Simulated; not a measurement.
# Electron–phonon coupling in ZrC

ZrC in the cubic space group Fm3̄m, with a = 4.709 Å. Computed with PBE: phonons by linear response on 4 × 4 × 4 wavevectors and couplings interpolated to a 28 × 28 × 28 mesh, at the computed lattice constants.

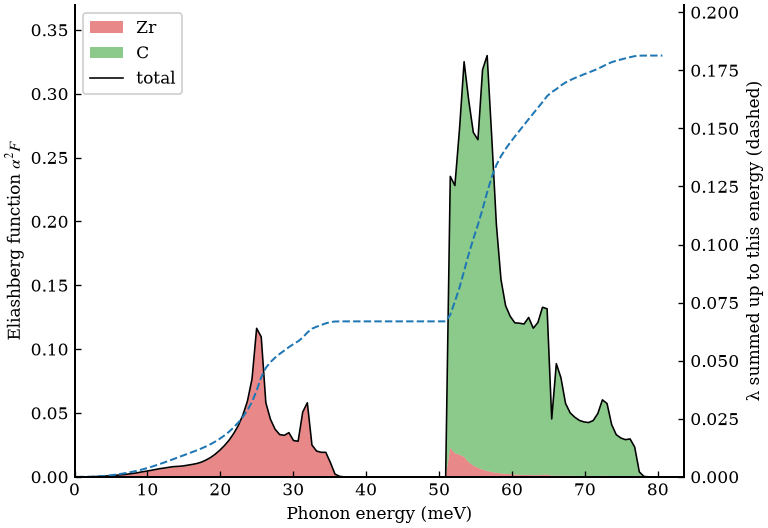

α²F counts the phonons at each energy, weighted by how strongly they scatter electrons at the Fermi level; λ is twice the integral of α²F(ω)/ω. The dashed line ends at λ = 0.18. Phonons under 53.6 meV supply half of it. C accounts for 62 % of λ. The logarithmic mean of the phonon energies, weighted by the coupling, is 40.4 meV. Halving the mesh of the coupling within this run changes λ by 2 %, so it is settled no better than that.

Run time: 6.6 min on 8 threads of Arm Neoverse V1, shared host (DFPT phonons and electron-phonon coupling, PBE, ZrC, 2 atoms, k-mesh 20×20×20, cutoff 420 eV, q-mesh 4×4×4, dense mesh 28×28×28).
